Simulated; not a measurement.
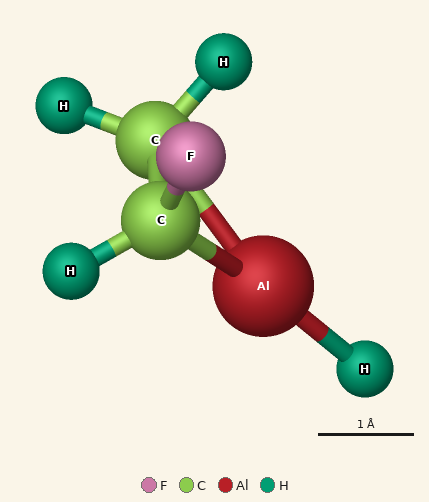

Figure 1. The structure (ball-and-stick view, seen at a tilt). Sticks mark near contacts. Bond lengths as drawn: Al–C 1.91 to 1.92 Å, Al–H 1.58 Å, C–C 1.54 Å, C–F 1.38 Å and C–H 1.09 to 1.10 Å.

## Single-point calculation, with input and output: C₂H₄AlF

- system: C₂H₄AlF
- method: RKS wB97M-V/def2-TZVPP

The geometry comes from this level: PBE0-D4/def2-TZVP.

Input:
```yaml
crystal:
  periodic: [false, false, false]
  atoms:
    - {symbol: F, position_ang: [1.038597, 1.678088, -0.477313]}
    - {symbol: C, position_ang: [0.536990, 0.393097, -0.572981]}
    - {symbol: C, position_ang: [0.259774, -0.339243, 0.754876]}
    - {symbol: Al, position_ang: [-1.245494, -0.313931, -0.428621]}
    - {symbol: H, position_ang: [1.207567, -0.193896, -1.207350]}
    - {symbol: H, position_ang: [1.002606, -1.027789, 1.150701]}
    - {symbol: H, position_ang: [-0.035483, 0.380298, 1.532226]}
    - {symbol: H, position_ang: [-2.764559, -0.576622, -0.751537]}
basis:
  gaussian: {orbitals: def2-TZVPP}
hamiltonian: {xc: {name: wB97M-V}}
```

Launched with:
```bash
dft run in.yaml --threads 2 --pin off --events-out ev --progress --plain --max-ram 4352MiB
```

Output:
```
Functional definition: wB97M-V
  name "wB97M-V"
  cite "Mardirossian & Head-Gordon, J. Chem. Phys. 144, 214110 (2016) doi:10.1063/1.4952647"
  cite "Becke, J. Chem. Phys. 107, 8554 (1997) doi:10.1063/1.475007"
  cite "Vydrov & Van Voorhis, J. Chem. Phys. 133, 244103 (2010) doi:10.1063/1.3521275"
  # Of w^i u^j: cxij and so on, Table III.
  parameter omega = 0.3/bohr
  parameter cx = 0.15
  parameter cx01 = 1.007
  parameter cx10 = 0.259
  parameter css00 = 0.443
  parameter css04 = -1.437
  parameter css10 = -4.535
  parameter css20 = -3.390
  parameter css43 = 4.278
  parameter cos00 = 1.000
  parameter cos10 = 1.358
  parameter cos20 = 2.924
  parameter cos21 = -8.812
  parameter cos60 = -1.390
  parameter cos61 = 9.142
  parameter b = 6.0
  parameter c = 0.01
  gx(w, u) = 1 - cx + cx01*u + cx10*w
  gss(w, u) = css00 + css04*u^4 + css10*w + css20*w^2 + css43*w^4*u^3
  gos(w, u) = cos00 + cos10*w + (cos20 + cos21*u)*w^2 + (cos60 + cos61*u)*w^6
  exchange = spin_sum(e_x_unif_sr(omega)*gx(b97_w, b97_u_x)) + cx*exact_x_sr(omega) + exact_x_lr(omega)
  correlation = spin_sum(e_c_pw_mod_same_spin*gss(b97_w, b97_u_same))
      + integral(e_c_pw_mod_opposite_spin*gos(b97_w_opposite, b97_u_opposite)) + vv10(b, c)
1024 factors; their error is unknown
252 factors; integrals over basis functions are off by at most 1.6e-5 eV
mean field evaluation 1: about -11445.0715 eV, gradient 4.8e1 eV
mean field evaluation 2: about -11445.8024 eV, gradient 4.6e1 eV
mean field evaluation 4: about -11450.6738 eV, gradient 1.1e0 eV
mean field evaluation 8: about -11450.6833 eV, gradient 4.7e-2 eV
mean field evaluation 16: about -11450.6816 eV, gradient 1.4e-4 eV
mean field -11450.68162629 eV, -420.8047882155 hartree, gradient 6.1e-5 eV, S^2 0.000000; 0 other end points of the search recorded, 0 dependent functions left out
reference -11450.68167435 eV, -420.8047899817 hartree; 19, 19 occupied and 172, 172 virtual orbitals, 1024 factors
Total energy: -11450.68167435 eV, -420.8047899817 hartree
```

Key numbers:

- outcome: converged
- total energy: −11450.6817 eV
- SCF solution under orbital rotations: stable
- hardware: 2 threads of Arm Neoverse V2, 95 GiB of memory available, shared host
- wall time: 9 s (CPU time 17 s)
- peak memory: 0.51 GiB
